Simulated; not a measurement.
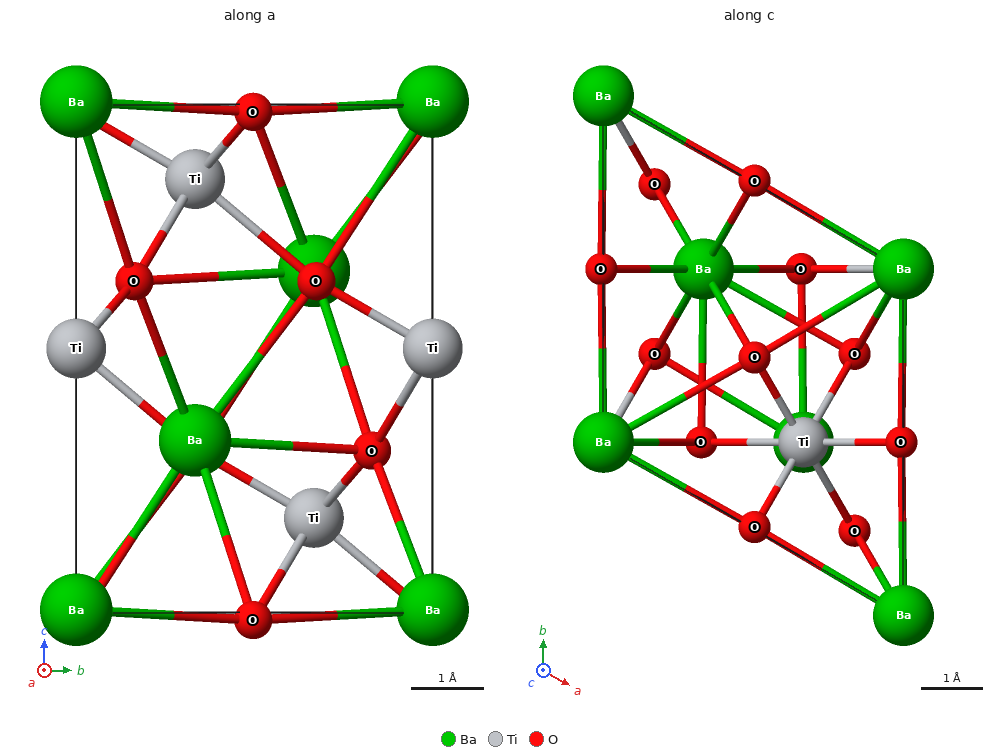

This ball-and-stick model is shown along the a axis and along the c axis. Atoms at the boundary of the conventional unit cell (the box) are drawn once for each face, edge or corner they touch.

BaTiO$_{3}$, space group R3m (No. 160), a = 5.73 Å, b = 5.73 Å, c = 7.07 Å, α = 90.00°, β = 90.00°, γ = 120.00°.

Run with an electronic-structure code, DFT r2SCAN, scalar-relativistic, plane waves, PAW and these settings: E_cut = 500 eV, k-points about 0.26 Å⁻¹ apart, Gaussian smearing of 0.02 eV, no spin polarisation.

Question: What does the calculation say: metal or gapped?

Answer: A semiconductor at this level, with a gap of 2.98 eV, indirect; the smallest direct gap is 3.43 eV.

It goes back to a structure as deposited in the Crystallography Open Database. Earlier steps of the study, as a rule a relaxation of our own, may have changed the cell and positions, so they can lie some per cent off the listed ones. It was run through an electronic-structure code as a DFT input.

The run behind this (5 atoms in its input, 2 SCF iterations) took 30 s on one thread of Intel Xeon Platinum 8375C (Ice Lake), with a peak memory of 0.47 GiB. The host was shared, and the program was a development build.
